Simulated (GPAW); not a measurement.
# XANES of Na₂S at the S K edge

Na₂S (space group Fm3̄m, No. 225), with a = 6.547 Å. The absorbing S atom has eight Na at 2.83 Å as nearest neighbours. The S K edge was computed with PBE in GPAW, from dipole transitions into the empty bands. One of the 12 atoms of the repeated cell carries a full core hole. Each line is drawn as a Gaussian of 0.9 eV full width that widens to 3.5 eV at 25 eV.

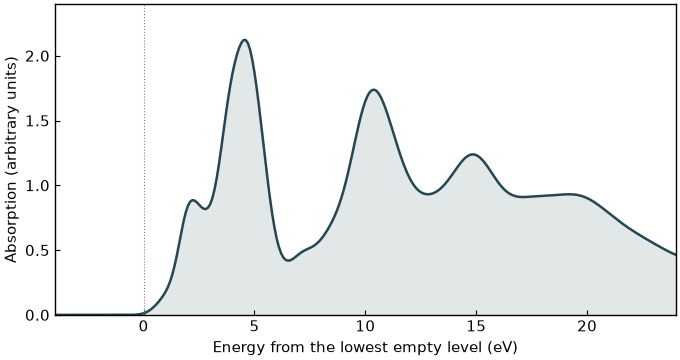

**Which states does this edge probe?** The curve maps the empty p states around the S atom, as the electron comes from a 1s level.

**At what energy does the absorption peak in the range shown?** 4.6 eV above the lowest empty level.

**Where does the second highest maximum lie, and how high is it beside the highest?** At 10.4 eV, with 82 % of the height.

The cell is small for a core hole: its images are 6.5 Å away. Part of the fall towards the end of the range may be lost weight, since the method's partial waves grow incomplete there.

Measured cost of the runs behind these results (GPAW, PBE, Na2S, cutoff 500 eV), all on 4 MPI ranks of Intel Xeon 6975P-C (Granite Rapids), shared host:

| run | atoms | k-mesh | spectrum's k-mesh | empty bands | core hole | wall time |
| --- | --- | --- | --- | --- | --- | --- |
| SCF | 3 | 7×7×7 | – | – | – | 5.1 s |
| core-level spectrum | 12 | 3×3×3 | 4×4×4 | 169 | FCH | 54 s |
